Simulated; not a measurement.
# CrCuO₂: spin-wave dispersion

CrCuO₂, trigonal, space group R3̄m (No. 166), a = 2.973 Å and c = 17.100 Å. Magnons computed with LDA with a Hubbard term (U − J = 4.5 eV on Cr and 7.8 eV on Cu, a chosen value on which the result depends), from exchange couplings between the atomic moments.

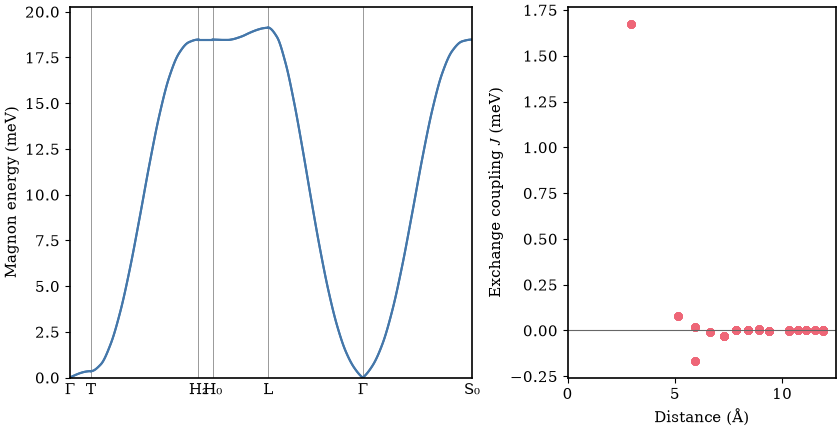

The order computed is antiferromagnetic, with moments of 2.50 μB on Cr. It is the lowest of the few orders that were tried for this material, which needn't be the order found in nature. Two branches, one for each magnetic atom of the cell and coinciding, reach up to 19.1 meV, at L. From Γ towards T the energy starts out roughly in proportion to the wavevector, as it should in an antiferromagnet. The right-hand panel shows the strongest couplings. The largest, 1.7 meV between Cr atoms 2.97 Å apart, favours parallel moments. Energies are minus the sum of J e·e′ over all pairs, each counted twice, with unit vectors e. The energy of a magnon is set by couplings divided by the moment that turns. Here that is 3.0 μB an atom, more than the 2.5 μB inside the region counted as the atom: part of the spin density lies outside it. The path runs in the Brillouin zone of the magnetic cell, which is smaller than that of the crystal. Spin–orbit coupling, which would open a small gap at Γ, is left out.

The run (SCF, exchange couplings and bands, from a saved state, LDA+U, spin-polarised, CrCuO2, 8 atoms, k-mesh 5×10×10, cutoff 420 eV) took 38 min on 2 threads of Arm Neoverse V1, shared host. The earlier runs whose files it reads are not counted.
